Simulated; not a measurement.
# FeB2W2(011) (Immm bulk, the cell from a database of computed structures, not from a measurement, 9 atomic planes (those closer than 0.6 Å count as one), 10 Å, BW-terminated): simulated STM

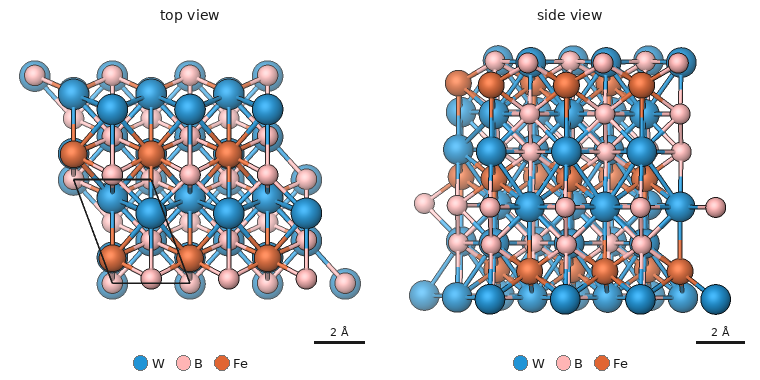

The relaxed structure from above and from the side.

Theory: DFT PBE, scalar-relativistic, plane waves, PAW. Cutoff 420 eV, 17 × 12 k-points, Gaussian smearing 0.1 eV, dipole correction. The slab is a cut without reconstruction beyond its cell, at the source's lattice constants, with its lower half held fixed and the rest relaxed. No spin polarisation (the relaxation was started with spin and lost its moment; a magnetic state may still lie lower). Spin–orbit coupling is left out; with W it can shift levels and gaps. The run couldn't confirm all of its levels under its output density. The run warns that the functional's potential is rough in the thin density of the vacuum, where the tip is; weak contrasts and barriers may feel it.

Model: Tersoff–Hamann, s-wave tip, no tip–sample forces. Bias windows are sharp sums over the levels of the k mesh.

```cif
data_structure
_symmetry_space_group_name_H-M 'P 1'
_symmetry_Int_Tables_number 1
_cell_length_a 3.1521
_cell_length_b 4.5043
_cell_length_c 26.9552
_cell_angle_alpha 90.000
_cell_angle_beta 90.000
_cell_angle_gamma 110.481
_cell_volume 358.51
loop_
_atom_site_label
_atom_site_type_symbol
_atom_site_fract_x
_atom_site_fract_y
_atom_site_fract_z
_atom_site_occupancy
W1 W 0.99763 0.99527 0.31534 1
B1 B 0.29345 0.58690 0.31582 1
Fe1 Fe 0.70767 0.41535 0.35760 1
B2 B 0.12189 0.24379 0.39939 1
W2 W 0.41771 0.83542 0.39987 1
W3 W 0.70531 0.41061 0.45774 1
B3 B 0.00113 0.00225 0.45822 1
Fe2 Fe 0.41522 0.83014 0.50036 1
B4 B 0.82758 0.65491 0.54236 1
W4 W 0.12469 0.24947 0.54395 1
W5 W 0.41007 0.81968 0.60053 1
B5 B 0.70846 0.41662 0.60214 1
Fe3 Fe 0.12148 0.24216 0.64717 1
B6 B 0.52256 0.04430 0.68220 1
W6 W 0.83737 0.67434 0.68124 1
```

The last single point, restarted from the relaxation's density, took 9.9 min on 2 threads of Arm Neoverse V1 (shared host), peak memory 2.8 GiB.

## 1. One image

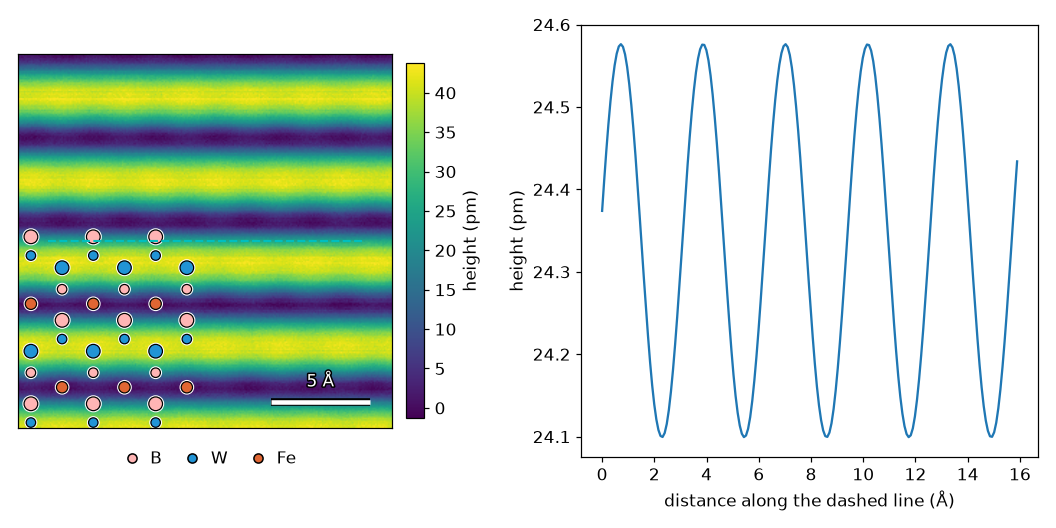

Constant-current image at a set point of 1.3 × 10⁻⁵ e/Å³ of this surface, sample bias +0.25 V. The atoms seen from above are drawn over one corner (deeper ones smaller). The right panel is the profile along the dashed line. Noise was added to mimic a scan.

**Assign the bright and dark features to the surface structure.**

The brightest spots lie over the top W atoms; the darkest points are over the Fe atoms 0.9 Å below the top plane. The corrugation is 42 pm at a mean tip height of 4.5 Å.

## 2. Approach curves

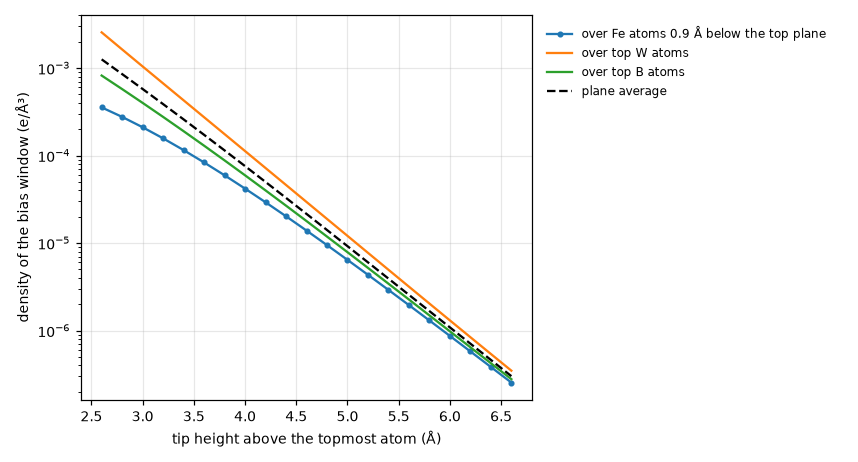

Approach curves over this surface at a sample bias of +0.50 V.

**Estimate the decay constant and the apparent barrier, and compare with the vacuum level, which the run puts 4.16 eV above zero bias.**

Near 4 Å the plane average falls as exp(−2.07 z/Å), a factor of 8 per ångström, which gives an apparent barrier of 4.1 eV (0.952 eV Å² times the slope squared). The upper edge of the window lies 3.66 eV under the vacuum level. The apparent barrier is above 3.66 eV. At 4 Å the 0.25 eV of states nearest the upper edge carry 51 % of the density.

## 3. Barrier map

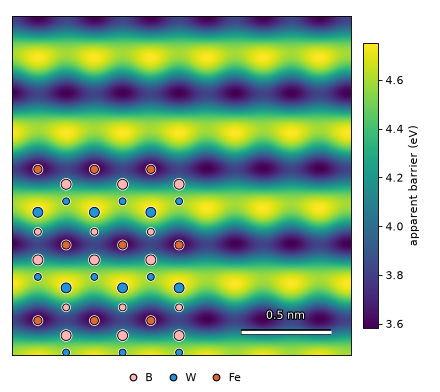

Map of the apparent barrier height, 0.952 eV Å² × (d ln I/dz)², 4.2 Å above this surface at −0.25 V; lighter colours are higher.

**Where is the apparent barrier highest and lowest, and over what range?**

It is highest, 4.8 eV, over the top W atoms, and lowest, 3.6 eV, over the Fe atoms 0.9 Å below the top plane. The vacuum level lies 4.16 eV above zero bias.

## 4. Bias series

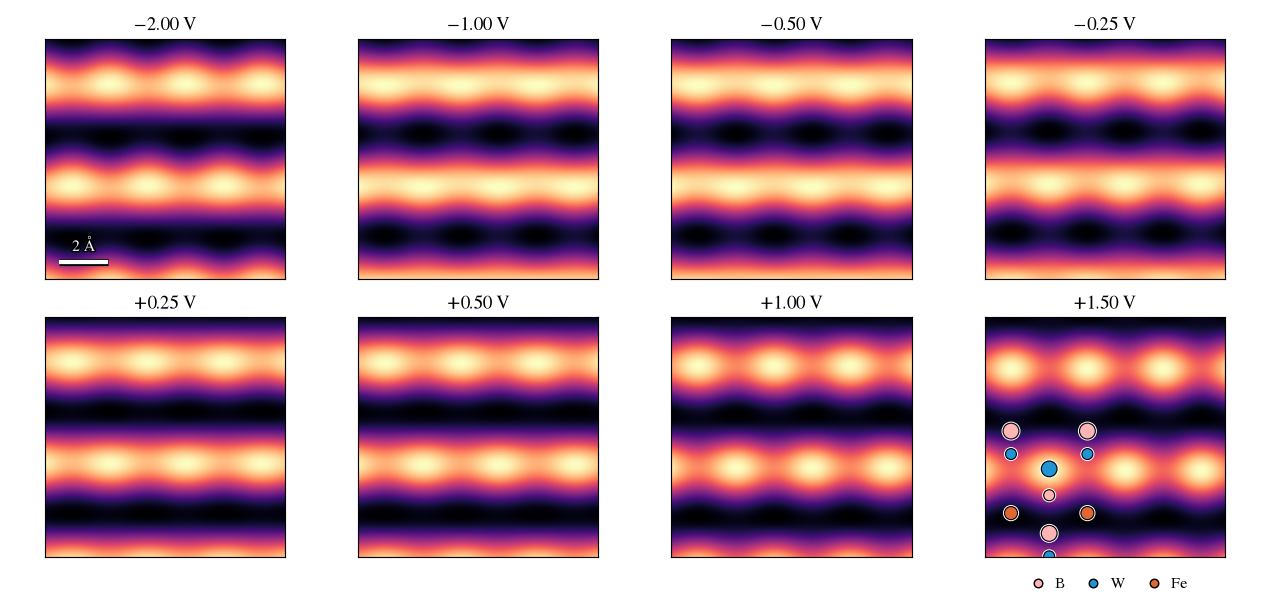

Constant-height images of this surface at 8 sample biases, each on its own colour scale; the last has the atoms seen from above drawn over one corner (deeper ones smaller).

**How do the images change with bias?**

```csv
bias,height (Å),bright/dark,brightest over
−2.00 V,3.5,2.1,points 1.3 Å to the side of the top B atoms
−1.00 V,3.5,2.1,top W atoms
−0.50 V,3.5,2.2,top W atoms
−0.25 V,3.5,2.2,top W atoms
+0.25 V,3.5,3.8,top W atoms
+0.50 V,3.5,3.5,top W atoms
+1.00 V,3.5,2.6,top W atoms
+1.50 V,3.5,2.8,top W atoms
```

The slab has states at the Fermi level, so this model gives a current down to small biases. Its work function (top face) is 4.16 eV.
